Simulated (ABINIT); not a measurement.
# Quasiparticle gap of CdSe (F-43m) in ABINIT, part 2 of 3

How does a plane-wave GW calculation on CdSe (F-43m) run from the first input to the gap?

ABINIT 10.8.3; LDA and many-body steps on it, plane waves. Known limits of the many-body steps: not at the basis limit; screening runs away on this mesh; no spin-orbit coupling; coarse k mesh.

So far. Step 2 (Ground state): The gap is direct, at Γ.

### Step 3. Bands along the symmetry lines

Level of this step: DFT, LDA, plane waves, norm-conserving pseudopotentials (ABINIT).

Levels along a band path, at the cheap level, show where the edges lie and whether the meshes to come will hold them.

run.abi reads:

```
acell 3*1.0 Angstrom
rprim 
  -0.000000000000 3.070271198600 3.070271198600
  3.070271198600 -0.000000000000 3.070271198600
  3.070271198600 3.070271198600 -0.000000000000
ntypat 2
znucl 48 34
natom 2
typat 1 2
xred 
  0.000000000000 0.000000000000 0.000000000000
  0.750000000000 0.750000000000 0.750000000000
pp_dirpath "pseudos"
pseudos "Cd.upf, Se.upf"
ecut 48
iscf -2
irdden 1
kptopt 0
nkpt 50
kpt 
  0.00000000 0.00000000 0.00000000
  -0.06250000 -0.06250000 0.00000000
  -0.12500000 -0.12500000 0.00000000
  -0.18750000 -0.18750000 0.00000000
  -0.25000000 -0.25000000 0.00000000
  -0.31250000 -0.31250000 0.00000000
  -0.37500000 -0.37500000 0.00000000
  -0.43750000 -0.43750000 0.00000000
  -0.50000000 -0.50000000 0.00000000
  -0.48437500 -0.48437500 0.03125000
  -0.46875000 -0.46875000 0.06250000
  -0.45312500 -0.45312500 0.09375000
  -0.43750000 -0.43750000 0.12500000
  -0.42187500 -0.42187500 0.15625000
  -0.40625000 -0.40625000 0.18750000
  -0.39062500 -0.39062500 0.21875000
  -0.37500000 -0.37500000 0.25000000
  -0.37500000 0.00000000 0.37500000
  -0.32812500 0.00000000 0.32812500
  -0.28125000 0.00000000 0.28125000
  -0.23437500 0.00000000 0.23437500
  -0.18750000 0.00000000 0.18750000
  -0.14062500 0.00000000 0.14062500
  -0.09375000 0.00000000 0.09375000
  -0.04687500 0.00000000 0.04687500
  0.00000000 0.00000000 0.00000000
  0.00000000 0.00000000 0.06250000
  0.00000000 0.00000000 0.12500000
  0.00000000 0.00000000 0.18750000
  0.00000000 0.00000000 0.25000000
  0.00000000 0.00000000 0.31250000
  0.00000000 0.00000000 0.37500000
  0.00000000 0.00000000 0.43750000
  0.00000000 0.00000000 0.50000000
  -0.06250000 -0.03125000 0.46875000
  -0.12500000 -0.06250000 0.43750000
  -0.18750000 -0.09375000 0.40625000
  -0.25000000 -0.12500000 0.37500000
  -0.31250000 -0.15625000 0.34375000
  -0.37500000 -0.18750000 0.31250000
  -0.43750000 -0.21875000 0.28125000
  -0.50000000 -0.25000000 0.25000000
  -0.50000000 -0.28125000 0.21875000
  -0.50000000 -0.31250000 0.18750000
  -0.50000000 -0.34375000 0.15625000
  -0.50000000 -0.37500000 0.12500000
  -0.50000000 -0.40625000 0.09375000
  -0.50000000 -0.43750000 0.06250000
  -0.50000000 -0.46875000 0.03125000
  -0.50000000 -0.50000000 0.00000000
istwfk *1
nband 32
nbdbuf 5
tolwfr 1e-07
nstep 50
prtwf 0
prtvol 0
indata_prefix "in"
outdata_prefix "out"
tmpdata_prefix "tmp"
```

Run with:

```
$ OMP_NUM_THREADS=1 mpirun -n 4 abinit run.abi > log
```

Numbers of over 12 decimals in the logs are rounded to 6 here.

What it wrote:

```text
.Version 10.8.3 of ABINIT. v10.8.2 released Aug 2026.

 Symmetries : space group F-4 3 m (#216); Bravais cF (face-center cubic)
[... echo of the input left out ...]
== DATASET  1 ==================================================================
-   mpi_nproc: 4, omp_nthreads: 1 (-1 if OMP is not activated)

--- !DatasetInfo
iteration_state: {dtset: 1, }
dimensions: {natom: 2, nkpt: 50, mband: 32, nsppol: 1, nspinor: 1, nspden: 1, mpw: 6235, }
cutoff_energies: {ecut:  48.0, pawecutdg:  -1.0, }
electrons: {nelect:   4.40000000E+01, charge:   0.00000000E+00, occopt:   1.00000000E+00, tsmear:   1.00000000E-02, }

 Real(R)+Recip(G) space primitive vectors, cartesian coordinates (Bohr,Bohr^-1):
 R(1)=  0.0000000  5.8019717  5.8019717  G(1)= -0.0861776  0.0861776  0.0861776
 R(2)=  5.8019717  0.0000000  5.8019717  G(2)=  0.0861776 -0.0861776  0.0861776
 R(3)=  5.8019717  5.8019717  0.0000000  G(3)=  0.0861776  0.0861776 -0.0861776
 Unit cell volume ucvol=  3.9062210E+02 bohr^3
 Angles (23,13,12)=  6.00000000E+01  6.00000000E+01  6.00000000E+01 degrees

 getcut: wavevector=  0.0000  0.0000  0.0000  ngfft=  54  54  54
         ecut(hartree)=     48.000   => boxcut(ratio)=   2.11089

--- Pseudopotential description ------------------------------------------------
- Cd Generated using ONCVPSP code by D. R. Hamann
- 48.00000  20.00000  180309                  znucl, zion, pspdat
12 -1012 2 -1 1336                            pspcod,pspxc,lmax,lloc,mmax
     nproj     2     2     2
  pspatm : epsatm=   23.37058476
         --- l  ekb(1:nproj) -->
             0   94.865817    3.943170
             1    8.821348    1.309255
             2    2.251838   -0.763126
 pspatm: atomic psp has been read  and splines computed

- Se Generated using ONCVPSP code by D. R. Hamann
- 34.00000  24.00000  180309                  znucl, zion, pspdat
12 -1012 2 -1 1198                            pspcod,pspxc,lmax,lloc,mmax
     nproj     2     2     2
  pspatm : epsatm=   25.89836092
         --- l  ekb(1:nproj) -->
[...]
pspatm: atomic psp has been read  and splines computed

--------------------------------------------------------------------------------

================================================================================
 prteigrs : about to open file out_EIG
 Non-SCF case, kpt    1 (  0.00000  0.00000  0.00000), residuals and eigenvalues=
  1.84E-08  3.19E-08  6.56E-08  7.27E-08  5.90E-08  1.49E-08  1.73E-08  4.45E-08
  2.95E-08  6.12E-08  4.60E-08  3.40E-08  7.88E-08  8.90E-08  5.79E-08  2.81E-08
  2.79E-08  9.95E-08  3.78E-08  5.09E-08  7.92E-08  6.49E-08  1.80E-08  2.32E-08
[...]
-7.4290E+00 -5.2253E+00 -5.2253E+00 -5.2253E+00 -3.5815E+00 -2.1539E+00
 -2.1539E+00 -2.1539E+00 -1.5761E+00 -1.5761E+00 -1.5761E+00 -1.5760E+00
 -1.5760E+00 -3.1609E-01 -1.4362E-01 -1.4362E-01 -1.4362E-01 -1.3077E-01
[...]
5.7811E-01  5.7811E-01
 Non-SCF case, kpt    2 ( -0.06250 -0.06250  0.00000), residuals and eigenvalues=
[...]
5.8285E-01  5.9858E-01
 Non-SCF case, kpt    3 ( -0.12500 -0.12500  0.00000), residuals and eigenvalues=
[...]
5.9696E-01  6.1525E-01
[...]
Non-SCF case, kpt   49 ( -0.50000 -0.46875  0.03125), residuals and eigenvalues=
[...]
6.3653E-01  7.6737E-01
 Non-SCF case, kpt   50 ( -0.50000 -0.50000  0.00000), residuals and eigenvalues=
[...]
-1.1885E-01 -4.2883E-03  7.8483E-02  7.8483E-02  2.5412E-01  2.7552E-01
  4.6450E-01  5.0607E-01  5.0607E-01  5.9685E-01  6.2214E-01  6.2917E-01
  6.2917E-01  7.6676E-01

--- !ResultsGS
iteration_state: {dtset: 1, }
comment   : Summary of ground state results
lattice_vectors:
- [ -0.0000000,   5.8019717,   5.8019717, ]
- [  5.8019717,  -0.0000000,   5.8019717, ]
- [  5.8019717,   5.8019717,  -0.0000000, ]
lattice_lengths: [   8.20523,    8.20523,    8.20523, ]
lattice_angles: [ 60.000,  60.000,  60.000, ] # degrees, (23, 13, 12)
lattice_volume:   3.9062210E+02
convergence: {deltae:  0.000E+00, res2:  0.000E+00, residm:  9.998E-08, diffor:  0.000E+00, }
etotal    :  -5.16803022E+02
entropy   :   0.00000000E+00
fermie    :   1.44164891E-01
cartesian_stress_tensor: null
pressure_GPa: null
xred      :
- [  0.0000E+00,   0.0000E+00,   0.0000E+00, Cd]
- [  7.5000E-01,   7.5000E-01,   7.5000E-01, Se]
cartesian_forces: null
force_length_stats: {min: null, max: null, mean: null, }

 Integrated electronic density in atomic spheres:
 ------------------------------------------------
 Atom  Sphere_radius  Integrated_density
[...]
================================================================================

 ----iterations are completed or convergence reached----

 Mean square residual over all n,k,spin=   50.242E-09; max=  99.983E-09
 reduced coordinates (array xred) for    2 atoms
       0.000000000000      0.000000000000      0.000000000000
       0.750000000000      0.750000000000      0.750000000000

 cartesian coordinates (angstrom) at end:
    1      0.000000     0.000000     0.000000
    2      4.605407     4.605407     4.605407
 length scales=  1.889726125908  1.889726125908  1.889726125908 bohr
              =  1.000000000000  1.000000000000  1.000000000000 angstroms
 prteigrs : about to open file out_EIG
 Eigenvalues (hartree) for nkpt=  50  k points:
 kpt#   1, nband= 32, wtk=  1.00000, kpt=  0.0000  0.0000  0.0000 (reduced coord)
[...]
kpt#   2, nband= 32, wtk=  1.00000, kpt= -0.0625 -0.0625  0.0000 (reduced coord)
[...]
kpt#   3, nband= 32, wtk=  1.00000, kpt= -0.1250 -0.1250  0.0000 (reduced coord)
[...]
kpt#  49, nband= 32, wtk=  1.00000, kpt= -0.5000 -0.4687  0.0313 (reduced coord)
[...]
kpt#  50, nband= 32, wtk=  1.00000, kpt= -0.5000 -0.5000  0.0000 (reduced coord)
[...]
-0.13466   -0.12876   -0.11885   -0.00429    0.07848    0.07848    0.25412    0.27552
   0.46450    0.50607    0.50607    0.59685    0.62214    0.62917    0.62917    0.76676

== END DATASET(S) ==============================================================
================================================================================

 -outvars: echo values of variables after computation  --------
            nband          32
             nkpt          50
          spgroup         216
 [... the other variables as echoed above ...]

 Calculation completed.
```

The job ended after 52 s (4 MPI ranks of Arm Neoverse V1, shared host; peak memory 0.44 GiB).

Numbers from this step:

```yaml
gap: 0.2672 eV
k_of_the_valence_top: 0, 0, 0
k_of_the_conduction_bottom: 0, 0, 0
least_direct_gap: 0.2672 eV
```

The gap is 0.267 eV, as in the run before at this level.

Electronic bands along the path, in eV, zero at the top of the highest filled band:

```
    point  band 19  band 20  band 21  band 22  band 23  band 24  band 25  band 26
        Γ    -7.48     0.00     0.00     0.00     0.27     5.80     5.80     5.80
        X    -7.16    -4.04    -1.79    -1.79     2.99     3.57     8.72     9.85
        U    -7.07    -3.97    -2.45    -1.46     3.53     4.94     7.98     8.37
jump to K    -7.07    -3.97    -2.45    -1.46     3.53     4.94     7.98     8.37
        Γ    -7.48     0.00     0.00     0.00     0.27     5.80     5.80     5.80
        L    -7.21    -4.31    -0.72    -0.72     2.14     6.32     6.32     7.09
        W    -7.04    -3.94    -2.17    -2.14     4.77     5.06     6.22     7.42
        X    -7.16    -4.04    -1.79    -1.79     2.99     3.57     8.72     9.85
```

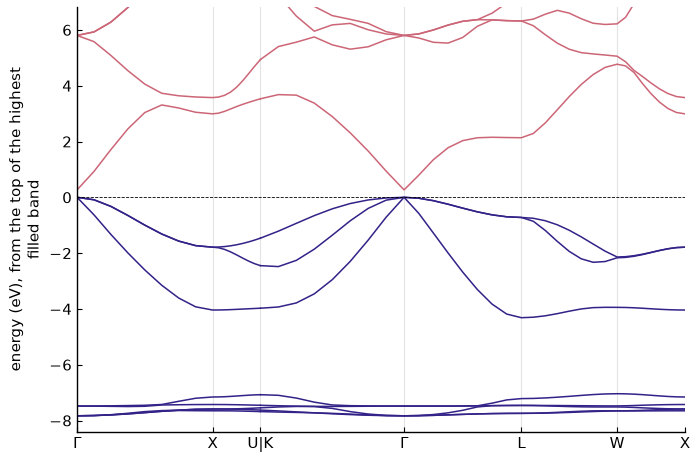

Electronic bands along the path; lines of filled and empty bands in two colours.

### Step 4. Empty states on the mesh, 4×4×4 mesh, 494 bands

The sums over transitions need many empty states on a uniform mesh; this step solves for them.

run.abi reads:

```
acell 3*1.0 Angstrom
rprim 
  -0.000000000000 3.070271198600 3.070271198600
  3.070271198600 -0.000000000000 3.070271198600
  3.070271198600 3.070271198600 -0.000000000000
ntypat 2
znucl 48 34
natom 2
typat 1 2
xred 
  0.000000000000 0.000000000000 0.000000000000
  0.750000000000 0.750000000000 0.750000000000
pp_dirpath "pseudos"
pseudos "Cd.upf, Se.upf"
ecut 48
ngkpt 4 4 4
nshiftk 1
shiftk 0 0 0
kptopt 1
chksymbreak 0
iscf -2
irdden 1
istwfk *1
nband 494
nbdbuf 44
tolwfr 1e-09
nstep 60
prtvol 0
indata_prefix "in"
outdata_prefix "out"
tmpdata_prefix "tmp"
```

What it wrote:

```text
.Version 10.8.3 of ABINIT. v10.8.2 released Aug 2026.

 Symmetries : space group F-4 3 m (#216); Bravais cF (face-center cubic)
[... echo of the input left out ...]
== DATASET  1 ==================================================================
-   mpi_nproc: 4, omp_nthreads: 1 (-1 if OMP is not activated)

--- !DatasetInfo
iteration_state: {dtset: 1, }
dimensions: {natom: 2, nkpt: 8, mband: 494, nsppol: 1, nspinor: 1, nspden: 1, mpw: 6230, }
cutoff_energies: {ecut:  48.0, pawecutdg:  -1.0, }
electrons: {nelect:   4.40000000E+01, charge:   0.00000000E+00, occopt:   1.00000000E+00, tsmear:   1.00000000E-02, }

 Real(R)+Recip(G) space primitive vectors, cartesian coordinates (Bohr,Bohr^-1):
 R(1)=  0.0000000  5.8019717  5.8019717  G(1)= -0.0861776  0.0861776  0.0861776
 R(2)=  5.8019717  0.0000000  5.8019717  G(2)=  0.0861776 -0.0861776  0.0861776
 R(3)=  5.8019717  5.8019717  0.0000000  G(3)=  0.0861776  0.0861776 -0.0861776
 Unit cell volume ucvol=  3.9062210E+02 bohr^3
 Angles (23,13,12)=  6.00000000E+01  6.00000000E+01  6.00000000E+01 degrees

 getcut: wavevector=  0.0000  0.0000  0.0000  ngfft=  54  54  54
         ecut(hartree)=     48.000   => boxcut(ratio)=   2.11089

--- Pseudopotential description ------------------------------------------------
- Cd Generated using ONCVPSP code by D. R. Hamann
- 48.00000  20.00000  180309                  znucl, zion, pspdat
12 -1012 2 -1 1336                            pspcod,pspxc,lmax,lloc,mmax
     nproj     2     2     2
  pspatm : epsatm=   23.37058476
         --- l  ekb(1:nproj) -->
             0   94.865817    3.943170
             1    8.821348    1.309255
             2    2.251838   -0.763126
 pspatm: atomic psp has been read  and splines computed

- Se Generated using ONCVPSP code by D. R. Hamann
- 34.00000  24.00000  180309                  znucl, zion, pspdat
12 -1012 2 -1 1198                            pspcod,pspxc,lmax,lloc,mmax
     nproj     2     2     2
  pspatm : epsatm=   25.89836092
         --- l  ekb(1:nproj) -->
[...]
pspatm: atomic psp has been read  and splines computed

--------------------------------------------------------------------------------

================================================================================
 prteigrs : about to open file out_EIG
 Non-SCF case, kpt    1 (  0.00000  0.00000  0.00000), residuals and eigenvalues=
  3.47E-10  1.08E-10  1.83E-10  9.60E-11  2.87E-10  1.74E-10  1.75E-10  1.29E-10
  1.04E-10  1.22E-10  3.78E-10  5.61E-11  3.12E-11  1.33E-10  8.48E-11  1.14E-10
  9.94E-11  8.14E-11  7.89E-11  4.10E-11  1.11E-10  2.78E-10  6.66E-10  7.01E-11
[...]
5.59E-04  1.03E-03  2.94E-04  3.59E-04  4.33E-03  3.33E-03
 -7.4290E+00 -5.2253E+00 -5.2253E+00 -5.2253E+00 -3.5815E+00 -2.1539E+00
 -2.1539E+00 -2.1539E+00 -1.5761E+00 -1.5761E+00 -1.5761E+00 -1.5760E+00
[...]
8.3566E+00  8.3761E+00  8.3767E+00  8.3785E+00  8.3957E+00  8.3957E+00
  8.4109E+00  8.4516E+00
 prteigrs : prtvol=0 or 1, do not print more k-points.

--- !ResultsGS
iteration_state: {dtset: 1, }
comment   : Summary of ground state results
lattice_vectors:
- [ -0.0000000,   5.8019717,   5.8019717, ]
- [  5.8019717,  -0.0000000,   5.8019717, ]
- [  5.8019717,   5.8019717,  -0.0000000, ]
lattice_lengths: [   8.20523,    8.20523,    8.20523, ]
lattice_angles: [ 60.000,  60.000,  60.000, ] # degrees, (23, 13, 12)
lattice_volume:   3.9062210E+02
convergence: {deltae:  0.000E+00, res2:  0.000E+00, residm:  9.969E-10, diffor:  0.000E+00, }
etotal    :  -5.16803022E+02
entropy   :   0.00000000E+00
fermie    :   1.44164891E-01
cartesian_stress_tensor: null
pressure_GPa: null
xred      :
- [  0.0000E+00,   0.0000E+00,   0.0000E+00, Cd]
- [  7.5000E-01,   7.5000E-01,   7.5000E-01, Se]
cartesian_forces: null
force_length_stats: {min: null, max: null, mean: null, }

 Integrated electronic density in atomic spheres:
 ------------------------------------------------
 Atom  Sphere_radius  Integrated_density
[...]
================================================================================

 ----iterations are completed or convergence reached----

 Mean square residual over all n,k,spin=   29.512E-11; max=  99.689E-11
 reduced coordinates (array xred) for    2 atoms
       0.000000000000      0.000000000000      0.000000000000
       0.750000000000      0.750000000000      0.750000000000

 cartesian coordinates (angstrom) at end:
    1      0.000000     0.000000     0.000000
    2      4.605407     4.605407     4.605407
 length scales=  1.889726125908  1.889726125908  1.889726125908 bohr
              =  1.000000000000  1.000000000000  1.000000000000 angstroms
 prteigrs : about to open file out_EIG
 Eigenvalues (hartree) for nkpt=   8  k points:
 kpt#   1, nband=494, wtk=  0.01563, kpt=  0.0000  0.0000  0.0000 (reduced coord)
[...]
8.17748    8.18091    8.18091    8.18091    8.23872    8.23873    8.23874    8.24618
   8.27099    8.27100    8.27104    8.29647    8.29649    8.29655    8.35661    8.37611
   8.37674    8.37852    8.39567    8.39574    8.41089    8.45158
 prteigrs : prtvol=0 or 1, do not print more k-points.

== END DATASET(S) ==============================================================
================================================================================

 -outvars: echo values of variables after computation  --------
            nband         494
             nkpt           8
          spgroup         216
 [... the other variables as echoed above ...]

 Calculation completed.
```

Wall time 12 min (4 MPI ranks); peak memory 0.72 GiB.

This step gave:

```
gap                                                           : 0.2672 eV
k of the valence top                                          : 0, 0, 0
k of the conduction bottom                                    : 0, 0, 0
least direct gap                                              : 0.2672 eV
k points computed                                             : 8
lowest point of the top converged band, above the valence top : 207.9935 eV
```

On this mesh the gap is 0.267 eV.

### Step 5. Screening, 4×4×4 mesh, 450 bands, screening to 274.8 eV

The RPA dielectric matrix is built and inverted for each q.

This step: RPA screening on LDA, plane waves, norm-conserving pseudopotentials.

Edit run.abi of step 4 so:

```diff
@@ -20,10 +20,11 @@
 chksymbreak 0
-iscf -2
-irdden 1
 istwfk *1
-nband 494
-nbdbuf 44
-tolwfr 1e-09
-nstep 60
-prtvol 0
+occopt 1
+irdwfk 1
+optdriver 3
+nband 450
+ecuteps 10.1
+inclvkb 2
+awtr 1
+symchi 1
 indata_prefix "in"
```

What it wrote:

```text
.Version 10.8.3 of ABINIT. v10.8.2 released Aug 2026.

 Symmetries : space group F-4 3 m (#216); Bravais cF (face-center cubic)
[... echo of the input left out ...]
== DATASET  1 ==================================================================
-   mpi_nproc: 4, omp_nthreads: 1 (-1 if OMP is not activated)

--- !DatasetInfo
iteration_state: {dtset: 1, }
dimensions: {natom: 2, nkpt: 8, mband: 450, nsppol: 1, nspinor: 1, nspden: 1, mpw: 6230, }
cutoff_energies: {ecut:  48.0, pawecutdg:  -1.0, }
electrons: {nelect:   4.40000000E+01, charge:   0.00000000E+00, occopt:   1.00000000E+00, tsmear:   1.00000000E-02, }

 SCREENING: Calculation of the susceptibility and dielectric matrices

 Based on a program developped by R.W. Godby, V. Olevano, G. Onida, and L. Reining.
 Incorporated in ABINIT by V. Olevano, G.-M. Rignanese, and M. Torrent.
.Using double precision arithmetic ; gwpc =  8

[... cell and pseudopotentials left out ...]
--------------------------------------------------------------------------------

 ==== K-mesh for the wavefunctions ====
 Number of points in the irreducible wedge :     8
[... list of points left out ...]
 Together with 24 symmetry operations and time-reversal symmetry
 yields    64 points in the full Brillouin Zone.

 ==== Q-mesh for the screening function ====
 Number of points in the irreducible wedge :     8
[... list of points left out ...]
 Together with 24 symmetry operations and time-reversal symmetry
 yields    64 points in the full Brillouin Zone.

 setmesh: FFT mesh size selected  =    40x   40x   40
          total number of points  =        64000

 vcoul_init : cutoff-mode = AUXILIARY_FUNCTION
 q-points for optical limit:   1
     1)      0.000010    0.000020    0.000030

- screening: taking advantage of time-reversal symmetry
- Maximum band index for partially occupied states nbvw = 22
- Remaining bands to be divided among processors   nbcw = 428
- Number of bands treated by each node ~107

 Number of electrons calculated from density =   44.0000; Expected =   44.0000
 average of density, n =  0.112641
 r_s =    1.2845
 omega_plasma =   32.3745 [eV]

 calculating chi0 at frequencies [eV] :
  1    0.000000E+00    0.000000E+00
  2    0.000000E+00    3.237453E+01

--------------------------------------------------------------------------------
  q-point number  1        q = ( 0.000000, 0.000000, 0.000000) [r.l.u.]
--------------------------------------------------------------------------------
[... chi0 elements left out ...]
 For q-point:  0.000010 0.000020 0.000030
  dielectric constant = 370.5059
  dielectric constant without local fields = 388.1906

  Average fulfillment of the sum rule on Im[epsilon] for q-point    1 :     79.58  [%]
[... wings left out ...]
  q-point number  2        q = ( 0.250000, 0.000000, 0.000000) [r.l.u.]
--------------------------------------------------------------------------------
[... chi0 elements left out ...]
  Average fulfillment of the sum rule on Im[epsilon] for q-point    2 :     85.51  [%]

 [... 6 further q-points ...]
```

Run time: 16 min. Hardware: 4 MPI ranks; peak memory 5 GiB.

This step gave:

```yaml
eps_infinity_with_local_fields_on_this_mesh_along_the_program_s_q_direction: 370.5
the_same_without_local_fields: 388.2
plasma_frequency: 32.37 eV
plane_waves_in_the_screening_matrix: 609
```

Local fields lower ε∞ by 5 %. The value itself is an artefact of the mesh, where one narrow direct gap carries too much weight.

[end of part 2 of 3]

[Paths, hosts, dates, memory and timing lines, banners, echoed tables and standing remarks are left out of the program output.]

[Logs are printed without paths, hosts, clocks, repeated set-up lines and the standing remarks that a program may print on its own settings, such as how far it seeks lower states.]

[Runs of the session that timed out or met a known fault of the program may be left out.]

[Hosts, paths, dates, database ids (printed as entryN), source tags and the programs' standing remarks are cut or masked in the printed files.]

[G0W0 gaps are taken among the corrected bands and points alone; a level outside them can change the order at an edge.]

[Where the unnamed code stands beside ABINIT at settings called matched, ABINIT's density can come from a denser mesh and the files from another edition; pairs whose starting gaps differed by over 0.03 eV were left out, so agreement reads better than it is.]
